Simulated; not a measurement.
# Phonon-limited resistivity of TaP (I4_1md)

How good a conductor is TaP (I4_1md) when only phonons scatter, and how much computing does the answer need?

Method: DFT PBEsol, scalar-relativistic, plane waves, PAW; PAW set soft_1.

## (1) The starting structure

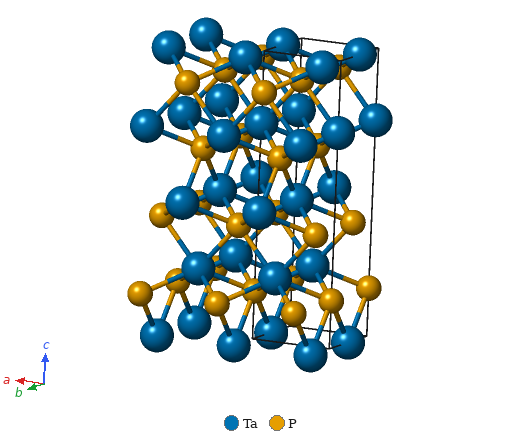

Start, viewed from a free direction; tantalum blue, phosphorus orange. 2×2×1 cells are drawn. This picture shows the conventional cell, with its axes. Some periodic images of atoms are drawn too.

## (2) Relaxing cell and atoms

The structure is brought to rest under this functional.

The input, input.yaml:

```yaml
crystal:
  lattice:
    - [-1.6624996, 1.6624996, 5.70069652]
    - [1.6624996, -1.6624996, 5.70069652]
    - [1.6624996, 1.6624996, -5.70069652]
  atoms:
    - { symbol: Ta, position: [0.74958442, 0.24958442, 0.5] }
    - { symbol: Ta, position: [0.99958442, 0.99958442, 0.0] }
    - { symbol: P, position: [0.16641757, 0.66641757, 0.5] }
    - { symbol: P, position: [0.41641757, 0.41641757, 0.0] }
kpoints:
  mp_grid: { grid: [12, 12, 12] }
hamiltonian:
  xc: pbesol
  pseudopotentials: { kind: paw, paw: { folder: soft_1 }, xc_functional: pbe }
scf:
  occupations: { method: gaussian, width: 0.1 }
output:
  forces: true
  stress: true
  eigenvalues: true
relax:
  adjacent_minimum: "off"
  f_tol: 0.005
  max_steps: 80
  cell: { stress_tol: 0.05 }
```

The run is started by

```
> dft run input.yaml --threads 4 --pin off --max-ram 12288MiB --backend cpu --events-out ev --progress --plain --runs-dir out
```

Numbers of over 12 decimals in the logs are rounded to 6 here.

What it wrote:

```text
basis.fft_grid_basis auto: the FFT boxes are laid along the combinations [[1, 0, 1], [0, 1, 1], [0, 0, 1]] of the cell's own vectors, 3.325, 3.325 and 6.167 Å long. The dense box has 24×24×45 points. Along the cell's own vectors, as sized, it would have 45×45×45, 3.52 times as many. Of the 8 symmetry operations that the crystal satisfies within crystal.symmetry.tolerance (time reversal apart; of a slab, those that ke [...]
Engine: dft, aarch64-unknown-linux-gnu
Pseudopotentials: kind: paw
Pseudopotential: Ta, paw, valence charge 13, recommended cutoff 420 eV (normal), soft_1/Ta.paw
Pseudopotential: P, paw, valence charge 5, recommended cutoff 420 eV (normal), soft_1/P.paw
Functional definition: PBEsol
  exchange = pbesol_x
  correlation = pbesol_c
Crystal: 4 atoms, lattice volume = 63.025 Å³
Basis set: ecut = 420 eV, 1215 PW (Γ), FFT grids on a1+a3, a2+a3, a3, exchange–correlation on 48×48×90 points (8 copies of the dense FFT grid, shifted against one another)
Bands: 22, of which v1, the nominal top of the filled ones, is band 18 counted from 1 (17 counted from 0)
Symmetry: 8 space group operations
Space group: I41md (ITA 109), of the structure as read, at distance tolerance 4.0e-5 Å
k-points: 163 of 1728 (time reversal used)
Non-local potential: Ta, projectors of the file, l = 0: 3, l = 1: 2, l = 2: 2, l = 3: 1
Non-local potential: P, projectors of the file, l = 0: 2, l = 1: 2, l = 2: 1
PAW form: soft (Blöchl's): semilocal exchange-correlation on the pseudo side does not see the compensation charge
PAW frozen core: Ta, regenerated for the run's functional, and the local potential with it (the file was generated under x = pbe(κ = 0.804, μ = 0.219515), c = pbe(β = 0.066725))
PAW frozen core: P, regenerated for the run's functional, and the local potential with it (the file was generated under x = pbe(κ = 0.804, μ = 0.219515), c = pbe(β = 0.066725))
PAW one-centre angular grid: Ta, 590 points (default); XC on 64 Gauss nodes
PAW one-centre angular grid: P, 110 points (default); XC on 64 Gauss nodes
Initial density: superposition of atomic densities (chi_scale 0.1, normalization cell, long waves kept (reshape's long-wave potential 0.00 eV rms))
Initial wavefunctions: pseudopotential atomic-orbital guess
Functional: x = pbesol(κ = 0.804, μ = 0.123457), c = pbesol(β = 0.046)
SCF iter   1: F=—  HF=-21099.176262 eV  |F-HF|=—  |Δ(HF+E_count)|=         —  Δρ=3.34e-2  dr2=5.14e-1  ethr=3.10e-3  ⟨swp⟩=5.6  Hψ=18203  notcnv=0
preconditioner: auto → Kerker (q_TF=auto, 2.485 Å⁻¹)  [metal: Δε(μ)=0.004 eV  Ē_g=7.293 eV  σ=0.100 eV  W_gap=0.02  n_scr=12 (ndim 8)  ℏωp=20.9 eV  f_vac=0.000  D(μ)=0.37/eV (n_scr^D=0)]
SCF iter   2: F=—  HF=-21099.065930 eV  |F-HF|=—  |Δ(HF+E_count)|=   1.10e-1  Δρ=2.01e-2  dr2=1.75e-1  ethr=1.43e-3  ⟨swp⟩=2.0  Hψ=5497  notcnv=0
SCF iter   3: F=—  HF=-21099.016284 eV  |F-HF|=—  |Δ(HF+E_count)|=   4.96e-2  Δρ=2.60e-3  dr2=4.22e-3  ethr=4.86e-4  ⟨swp⟩=2.6  Hψ=6051  notcnv=0
SCF iter   4: F=—  HF=-21099.015477 eV  |F-HF|=—  |Δ(HF+E_count)|=   8.07e-4  Δρ=6.87e-4  dr2=3.24e-4  ethr=1.17e-5  ⟨swp⟩=2.3  Hψ=5133  notcnv=0
SCF iter   5: F=—  HF=-21099.015444 eV  |F-HF|=—  |Δ(HF+E_count)|=   3.31e-5  Δρ=8.54e-5  dr2=4.55e-6  ethr=9.00e-7  ⟨swp⟩=2.5  Hψ=5188  notcnv=0
SCF iter   6: F=—  HF=-21099.015435 eV  |F-HF|=—  |Δ(HF+E_count)|=   8.51e-6  Δρ=1.15e-5  dr2=7.97e-8  ethr=2.78e-10  ⟨swp⟩=4.4  Hψ=18516  notcnv=0
SCF iter   7: F=-21099.015435 eV  HF=-21099.015435 eV  |F-HF|=1.64e-9  |Δ(HF+E_count)|=   8.96e-9  Δρ=2.16e-6  dr2=3.64e-9  ethr=2.21e-10  ⟨swp⟩=2.9  Hψ=12401  notcnv=0
SCF 1 converged in 7 iterations: F = -21099.015435 eV  dr2 = 3.64e-9
  greatest PAW one-centre occupation: 0.999 electrons in one spin orbital (limit 2), on the Ta atom at site 1 (counted from 0), in its partial waves of l = 0
relax step   1: F+E_penalty+E_count = -21099.01543529 eV  Δ(F+E_penalty+E_count) = +0.000e0 eV  max|allowed force component| = 1.190e-2 eV/Å  Δτ_max = 0.0000 Å  P = -4.077 GPa  Ω = 63.025 Å³  (7 SCF iters, dr2 threshold 1.00e-7 eV, accepted)
Crystal: 4 atoms, lattice volume = 60.874 Å³
Basis set: ecut = 420 eV, 1207 PW (Γ), FFT grids on a1+a3, a2+a3, a3, exchange–correlation on 48×48×90 points (8 copies of the dense FFT grid, shifted against one another)
Initial density: handed on by an earlier stage of this run
Initial wavefunctions: those handed on with the density
iter 1 solved again at ethr=1.01e-5 eV; its pass at ethr=3.10e-3 eV (dr2=3.63e-3 eV) is discarded
SCF iter   1: F=—  HF=-21099.022864 eV  |F-HF|=—  |Δ(HF+E_count)|=         —  Δρ=2.13e-3  dr2=3.71e-3  ethr=1.01e-5  ⟨swp⟩=1.2  Hψ=22577  notcnv=0
preconditioner: auto → Kerker (q_TF=auto, 2.500 Å⁻¹)  [metal: Δε(μ)=0.011 eV  Ē_g=7.339 eV  σ=0.100 eV  W_gap=0.06  n_scr=12 (ndim 8)  ℏωp=21.3 eV  f_vac=0.000  D(μ)=0.54/eV (n_scr^D=2)]
SCF iter   2: F=—  HF=-21099.021945 eV  |F-HF|=—  |Δ(HF+E_count)|=   9.19e-4  Δρ=1.23e-3  dr2=1.23e-3  ethr=1.01e-5  ⟨swp⟩=1.6  Hψ=4067  notcnv=0
SCF iter   3: F=—  HF=-21099.021504 eV  |F-HF|=—  |Δ(HF+E_count)|=   4.40e-4  Δρ=2.30e-4  dr2=4.56e-5  ethr=3.41e-6  ⟨swp⟩=2.0  Hψ=5122  notcnv=0
SCF iter   4: F=—  HF=-21099.021484 eV  |F-HF|=—  |Δ(HF+E_count)|=   2.01e-5  Δρ=5.83e-5  dr2=2.02e-6  ethr=1.27e-7  ⟨swp⟩=2.0  Hψ=5126  notcnv=0
SCF iter   5: F=-21099.021484 eV  HF=-21099.021484 eV  |F-HF|=7.51e-9  |Δ(HF+E_count)|=   1.66e-7  Δρ=8.13e-6  dr2=3.91e-8  ethr=1.11e-9  ⟨swp⟩=5.6  Hψ=15628  notcnv=0
SCF 2 converged in 5 iterations: F = -21099.021484 eV  dr2 = 3.91e-8
  greatest PAW one-centre occupation: 0.999 electrons in one spin orbital (limit 2), on the Ta atom at site 0 (counted from 0), in its partial waves of l = 0
relax step   2: F+E_penalty+E_count = -21099.02148407 eV  Δ(F+E_penalty+E_count) = -6.049e-3 eV  max|allowed force component| = 2.413e-2 eV/Å  Δτ_max = 0.0061 Å  P = +3.190 GPa  Ω = 60.874 Å³  energy of the carried Pulay correction = +3.541e-4 eV  (5 SCF iters, dr2 threshold 4.00e-7 eV, accepted)
Crystal: 4 atoms, lattice volume = 61.814 Å³
iter 1 solved again at ethr=3.11e-6 eV; its pass at ethr=3.10e-3 eV (dr2=1.12e-3 eV) is discarded
SCF iter   1: F=—  HF=-21099.032384 eV  |F-HF|=—  |Δ(HF+E_count)|=         —  Δρ=1.21e-3  dr2=1.21e-3  ethr=3.11e-6  ⟨swp⟩=2.0  Hψ=21596  notcnv=0
preconditioner: auto → Kerker (q_TF=auto, 2.493 Å⁻¹)  [metal: Δε(μ)=0.021 eV  Ē_g=7.278 eV  σ=0.100 eV  W_gap=0.12  n_scr=12 (ndim 8)  ℏωp=21.1 eV  f_vac=0.000  D(μ)=0.43/eV (n_scr^D=2)]
SCF iter   2: F=—  HF=-21099.032097 eV  |F-HF|=—  |Δ(HF+E_count)|=   2.87e-4  Δρ=6.96e-4  dr2=3.95e-4  ethr=3.11e-6  ⟨swp⟩=1.9  Hψ=4541  notcnv=0
SCF iter   3: F=—  HF=-21099.031950 eV  |F-HF|=—  |Δ(HF+E_count)|=   1.47e-4  Δρ=1.18e-4  dr2=1.22e-5  ethr=1.10e-6  ⟨swp⟩=2.0  Hψ=5069  notcnv=0
SCF iter   4: F=—  HF=-21099.031947 eV  |F-HF|=—  |Δ(HF+E_count)|=   3.00e-6  Δρ=3.18e-5  dr2=5.92e-7  ethr=3.38e-8  ⟨swp⟩=2.0  Hψ=5188  notcnv=0
SCF iter   5: F=-21099.031947 eV  HF=-21099.031947 eV  |F-HF|=2.79e-9  |Δ(HF+E_count)|=   5.90e-8  Δρ=4.30e-6  dr2=1.25e-8  ethr=1.11e-9  ⟨swp⟩=5.1  Hψ=14854  notcnv=0
SCF 3 converged in 5 iterations: F = -21099.031947 eV  dr2 = 1.25e-8
relax step   3: F+E_penalty+E_count = -21099.03194718 eV  Δ(F+E_penalty+E_count) = -1.046e-2 eV  max|allowed force component| = 4.817e-4 eV/Å  Δτ_max = 0.0040 Å  P = -0.068 GPa  Ω = 61.814 Å³  energy of the carried Pulay correction = +1.978e-4 eV  (5 SCF iters, dr2 threshold 4.00e-7 eV, accepted)
[...]
relax step   4: F+E_penalty+E_count = -21099.03196402 eV  Δ(F+E_penalty+E_count) = -1.684e-5 eV  max|allowed force component| = 8.313e-4 eV/Å  Δτ_max = 0.0002 Å  P = -0.003 GPa  Ω = 61.793 Å³  energy of the carried Pulay correction = +2.013e-4 eV  (3 SCF iters, dr2 threshold 5.04e-8 eV, accepted)
Initial wavefunctions: pseudopotential atomic-orbital guess (no wavefunctions were taken with the density)
iter 1 solved again at ethr=3.07e-8 eV; its pass at ethr=3.10e-3 eV (dr2=1.10e-5 eV) is discarded
SCF iter   1: F=—  HF=-21099.031775 eV  |F-HF|=—  |Δ(HF+E_count)|=         —  Δρ=2.73e-5  dr2=7.43e-8  ethr=3.07e-8  ⟨swp⟩=3.5  Hψ=29649  notcnv=0
preconditioner: auto → Kerker (q_TF=auto, 2.493 Å⁻¹)  [metal: Δε(μ)=0.022 eV  Ē_g=7.274 eV  σ=0.100 eV  W_gap=0.13  n_scr=12 (ndim 8)  ℏωp=21.1 eV  f_vac=0.000  D(μ)=0.44/eV (n_scr^D=2)]
SCF iter   2: F=—  HF=-21099.031767 eV  |F-HF|=—  |Δ(HF+E_count)|=   7.49e-6  Δρ=1.45e-5  dr2=2.27e-8  ethr=2.06e-10  ⟨swp⟩=2.2  Hψ=4688  notcnv=0
SCF iter   3: F=—  HF=-21099.031767 eV  |F-HF|=—  |Δ(HF+E_count)|=   4.11e-9  Δρ=7.71e-7  dr2=4.38e-10  ethr=6.31e-11  ⟨swp⟩=2.7  Hψ=6510  notcnv=0
SCF iter   4: F=-21099.031767 eV  HF=-21099.031767 eV  |F-HF|=1.46e-11  |Δ(HF+E_count)|=  1.13e-10  Δρ=1.84e-7  dr2=2.19e-11  ethr=1.00e-12  ⟨swp⟩=6.1  Hψ=15972  notcnv=0
SCF 5 converged in 4 iterations: F = -21099.031767 eV  dr2 = 2.19e-11
relax step   5: F+E_penalty+E_count = -21099.03176730 eV  Δ(F+E_penalty+E_count) = +1.967e-4 eV  max|allowed force component| = 7.957e-4 eV/Å  Δτ_max = 0.0000 Å  P = -0.003 GPa  Ω = 61.793 Å³  stress off target by 1.34e-2 GPa  SCF on the basis re-selected at this cell (its energy is not comparable with the rows above)  (4 SCF iters)
basis re-selected at this cell: Δ(F+E_penalty+E_count) = +1.967e-4 eV, ΔP = -0.000 GPa vs the last step (what re-selecting the basis moved, of the pressure what is left beyond the Pulay correction that the steps carried, after the strain that the cell walked since its last selection, with what the two solves' SCF thresholds leave and, on support functions, any second-order correction that the steps lacked; it is no m [...]
SCF converged after 4 iterations
Free energy (F): -21099.031767 eV
Harris-Foulkes:  -21099.031767 eV  (|F-HF|=1.46e-11)
Internal energy: -21099.029543 eV  (E = F + TS)
E sigma→0 (E₀):  -21099.030655 eV
Entropy (-TS):   -0.002224 eV (-0.556 meV/atom)
Fermi energy:    16.138476 eV
--- Per-component energies (eV) ---
  E_band       = -204.076555
  E_kinetic    = 932.716014
  E_local      = -1381.684944  (includes V_loc(G=0)·N_el)
  E_nonlocal   = 47.116014
  E_hartree    = 509.699504
  E_xc         = -787.111170
  E_vxc        = -595.873130  (∫ρ·V_xc dr)
  E_paw        = -17449.457487  (= ΣΔE_a)
  E_vpaw       = -225.749769  (= ΣTr[D̂ρ^β])
  E_aug_tail   = 0.000196  (compensation charges beyond the density's cutoff)
  E_ewald      = -2970.827288
  E_core_change = 0.519618  (= ΣΔE_core)
  E_smearing   = -0.002224  (= −TS)
  E_closure    = 0.000000  (closes the sum)
  Σ components = -21099.031767   (vs F -21099.031767, Δ=0.00e0)
--- Forces (eV/Å), atoms counted from 1 ---
  atom   1  Ta     0.00000000    -0.00000000     0.00079570
  atom   2  Ta    -0.00000000     0.00000000     0.00079570
  atom   3  P      0.00000000    -0.00000000    -0.00079563
  atom   4  P     -0.00000000     0.00000000    -0.00079563
  max |Σ_I F_I| component: 1.32e-7 eV/Å
--- Stress (GPa, compression-positive) ---
        0.002265       0.000000      -0.000000
        0.000000       0.002265      -0.000000
       -0.000000      -0.000000      -0.013411
  P = ⅓ Tr σ = -0.0030 GPa (-0.030 kbar)
--- Band table (eV; the first three rows and the last of 163) ---
  k-point 0: bands = [... 14 lower, 13.6072, 14.1531, 14.5346, 14.5346, 17.1991, 18.1964, 18.8087, 19.4311]
  k-point 1: bands = [... 14 lower, 13.4445, 13.9983, 14.6114, 14.8101, 16.8391, 17.6106, 18.9759, 19.0516]
  k-point 2: bands = [... 14 lower, 12.9683, 14.2417, 15.0960, 15.2336, 16.5221, 16.5976, 18.5439, 19.6038]
  k-point 162: bands = [... 14 lower, 13.1238, 13.1238, 15.2862, 15.2862, 17.6573, 17.6573, 19.0470, 19.0470]
--- Relaxed structure (4 steps of the walk, 4 accepted, 1 SCFs on fresh bases) ---
  F+E_penalty+E_count = -21099.03176730 eV   max|allowed force component| = 7.957e-4 eV/Å   (the final SCF, on the basis selected at the relaxed cell)
  cell:  # Å, volume = 61.7926 Å³
    - [-1.654702, 1.654702, 5.642053]
    - [1.654702, -1.654702, 5.642053]
    - [1.654702, 1.654702, -5.642053]
  atoms:
    - { symbol: Ta, position: [0.749381, 0.249381, 0.5] }
    - { symbol: Ta, position: [0.999381, 0.999381, 0] }
    - { symbol: P, position: [0.166621, 0.666621, 0.500000] }
    - { symbol: P, position: [0.416621, 0.416621, 0] }
```

Run time: 29 s. Hardware: 4 threads of Arm Neoverse V1, shared host; peak memory 0.56 GiB.

Relaxation path:

```csv
step,energy less that of the first step (eV),largest force component (eV/Å),pressure (GPa),volume (Å³)
1,0.0000,0.0119,-4.08,63.02
2,-0.0060,0.0241,3.19,60.87
3,-0.0165,0.0005,-0.07,61.81
4,-0.0165,0.0008,0.00,61.79
5*,-0.0163,0.0008,0.00,61.79
```

Relaxation steps marked * repeat the geometry before them on a plane-wave basis chosen anew for their cell, so energy and pressure can jump there.

Forces are held to the 8 operations that the run works with; a distortion that breaks them can't arise in this run.

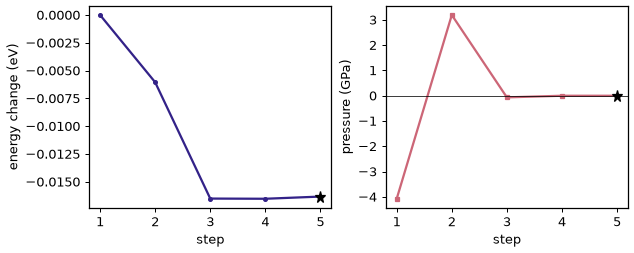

Energy and pressure along the relaxation. Stars mark steps on a basis chosen anew.

```csv
"conventional cell, symmetrised",before,after,change
a (Å),3.325,3.309,-0.5 %
b (Å),3.325,3.309,-0.5 %
c (Å),11.401,11.284,-1.0 %
volume (Å³/atom),15.76,15.45,-2.0 %
```

Final coordinates:

```cif
data_structure
_symmetry_space_group_name_H-M 'P 1'
_symmetry_Int_Tables_number 1
_cell_length_a 6.1081
_cell_length_b 6.1081
_cell_length_c 6.1081
_cell_angle_alpha 148.564
_cell_angle_beta 148.564
_cell_angle_gamma 45.053
_cell_volume 61.79
loop_
_atom_site_label
_atom_site_type_symbol
_atom_site_fract_x
_atom_site_fract_y
_atom_site_fract_z
_atom_site_occupancy
Ta1 Ta 0.74938 0.24938 0.50000 1
Ta2 Ta 0.99938 0.99938 0.00000 1
P3 P 0.16662 0.66662 0.50000 1
P4 P 0.41662 0.41662 0.00000 1
```

This step gave:

| Item | Value |
| --- | --- |
| pressure | -0.002960 GPa |
| volume per atom | 15.45 Å³/atom |
| metallic on mesh | yes |
| gap on the k-mesh | 0 eV |

The largest force is now 8.0e-4 eV/Å and the largest stress component 0.013 GPa.

## (3) Relaxing tightly for phonons

Residual forces and stress shift phonon frequencies, so the cell is relaxed again, with tight thresholds and the mesh and smearing of this input.

The input, input.yaml:

```yaml
crystal:
  lattice:
    - [-1.6547015102, 1.6547015102, 5.642053324]
    - [1.6547015102, -1.6547015102, 5.642053324]
    - [1.6547015102, 1.6547015102, -5.642053324]
  atoms:
    - { symbol: Ta, position: [0.7493812465, 0.2493812465, 0.5] }
    - { symbol: Ta, position: [0.9993812465, 0.9993812465, 0.0] }
    - { symbol: P, position: [0.1666207435, 0.6666207435, 0.5] }
    - { symbol: P, position: [0.4166207435, 0.4166207435, 0.0] }
kpoints:
  mp_grid: { grid: [12, 12, 12] }
hamiltonian:
  xc: pbesol
  pseudopotentials: { kind: paw, paw: { folder: soft_1 }, xc_functional: pbe }
scf:
  occupations: { method: methfessel_paxton, width: 0.2 }
output:
  forces: true
  stress: true
  eigenvalues: true
  write_density: true
  write_potential: true
  elf: true
  volumetric_format: npy
relax:
  adjacent_minimum: "off"
  f_tol: 0.001
  max_steps: 60
  cell: { stress_tol: 0.01 }
```

What it wrote:

```text
[the first part of the log is left out]
  E_aug_tail   = 0.000195  (compensation charges beyond the density's cutoff)
  E_ewald      = -2970.917483
  E_core_change = 0.519618  (= ΣΔE_core)
  E_smearing   = 0.001102  (= −TS)
  E_closure    = -0.000000  (closes the sum)
  Σ components = -21099.030452   (vs F -21099.030452, Δ=0.00e0)
--- Forces (eV/Å), atoms counted from 1 ---
  atom   1  Ta     0.00000000    -0.00000000     0.00053027
  atom   2  Ta    -0.00000000     0.00000000     0.00053027
  atom   3  P      0.00000000     0.00000000    -0.00053029
  atom   4  P     -0.00000000     0.00000000    -0.00053029
  max |Σ_I F_I| component: 4.99e-8 eV/Å
--- Stress (GPa, compression-positive) ---
        0.000832       0.000000      -0.000000
        0.000000       0.000832      -0.000000
       -0.000000      -0.000000      -0.001710
  P = ⅓ Tr σ = -0.0000 GPa (-0.000 kbar)
--- Band table (eV; the first three rows and the last of 163) ---
[...]
--- Relaxed structure (3 steps of the walk, 2 accepted, 1 SCFs on fresh bases) ---
[...]
cell:  # Å, volume = 61.7876 Å³
    - [-1.654847, 1.654847, 5.640599]
    - [1.654847, -1.654847, 5.640599]
    - [1.654847, 1.654847, -5.640599]
  atoms:
    - { symbol: Ta, position: [0.749374, 0.249374, 0.5] }
    - { symbol: Ta, position: [0.999374, 0.999374, 0] }
    - { symbol: P, position: [0.166628, 0.666628, 0.5] }
    - { symbol: P, position: [0.416628, 0.416628, 0] }
```

Elapsed: 29 s, on 4 threads; peak memory 0.56 GiB; 1.9 min of CPU time.

Little changed from the start: no atom moved by 0.005 Å and no cell edge by 0.1 %.

This step gave:

```
pressure : -1.52e-5 GPa
```

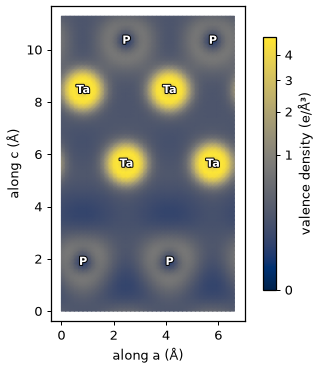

Valence density in the ac plane of the conventional cell at fractional y = 0.000, with atoms of Ta and P within 0.2 Å of it. It is the smooth field of the valence electrons, not physical close to the nuclei. The map starts off the cell's origin, so that atoms lie inside it. The colour scale is stretched toward low values.

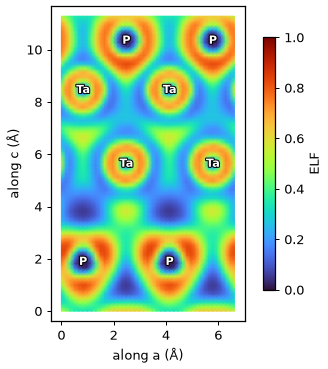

ELF in the ac plane of the conventional cell at fractional y = 0.000, with atoms of Ta and P within 0.2 Å of it. It is the smooth field of the valence electrons, not physical close to the nuclei. The map starts off the cell's origin, so that atoms lie inside it.

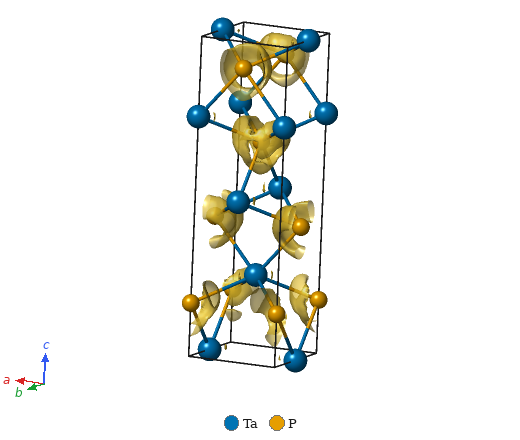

Surface of ELF = 0.75.

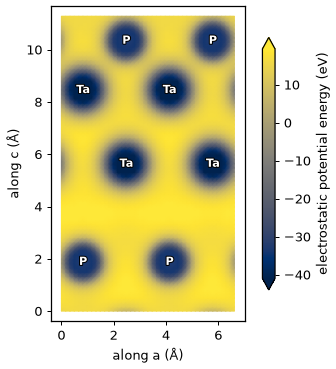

Electrostatic potential energy in the ac plane of the conventional cell at fractional y = 0.000, with atoms of Ta and P within 0.2 Å of it. With pseudopotentials it is smooth inside the atoms' cores, unlike the true potential. The map starts off the cell's origin, so that atoms lie inside it.

The largest force is now 5.3e-4 eV/Å and the largest stress component 0.0017 GPa, small enough for phonons.

(Continued in part 2 of 4.)

[Logs are printed without paths, hosts, clocks, repeated set-up lines and the standing remarks that a program may print on its own settings, such as how far it seeks lower states.]

[Hosts, paths, dates, database ids (printed as entryN), source tags and the programs' standing remarks are cut or masked in the printed files.]
